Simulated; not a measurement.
# Relaxation around Ca on the Sn site in SnO₂

Ca on the Sn site in SnO₂, a crystal with space group P4₂/mnm: charge state −2, in a supercell of 72 atoms. The atoms were relaxed with r²SCAN.

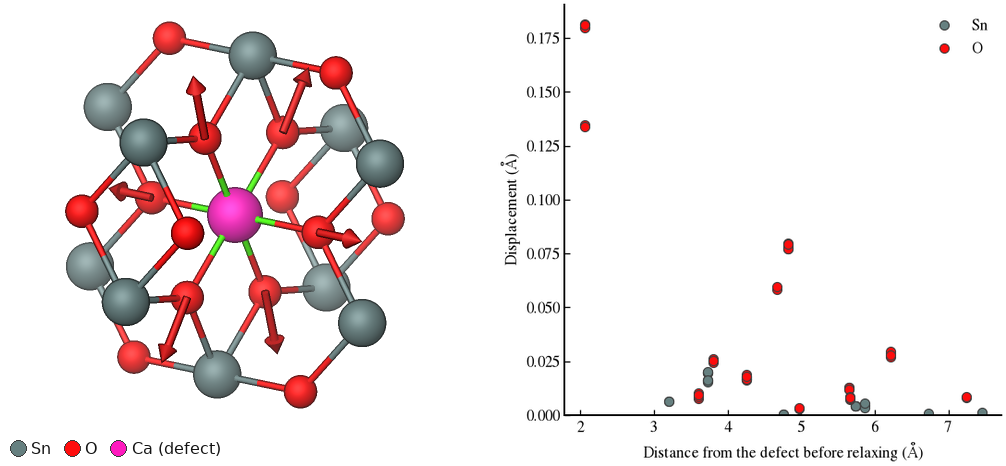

Left: the surroundings of the defect before relaxing, with arrows 8 times as long as the displacements. Right: how far each other atom moves.

The nearest neighbours of the Ca atom are six O. Their distance from it grows from 2.06 to 2.23 Å on average. The largest displacement of another atom is 0.18 Å; beyond 4.8 Å, half the shortest distance between a defect and its periodic image, no atom moves by more than 0.08 Å.

Cost of the run (relaxation of atoms, r2SCAN, CaSn23O48, 72 atoms, charge -2, k-mesh 1×1×1, cutoff 500 eV): 97 s of wall time on 8 threads of Arm Neoverse V1, shared host.
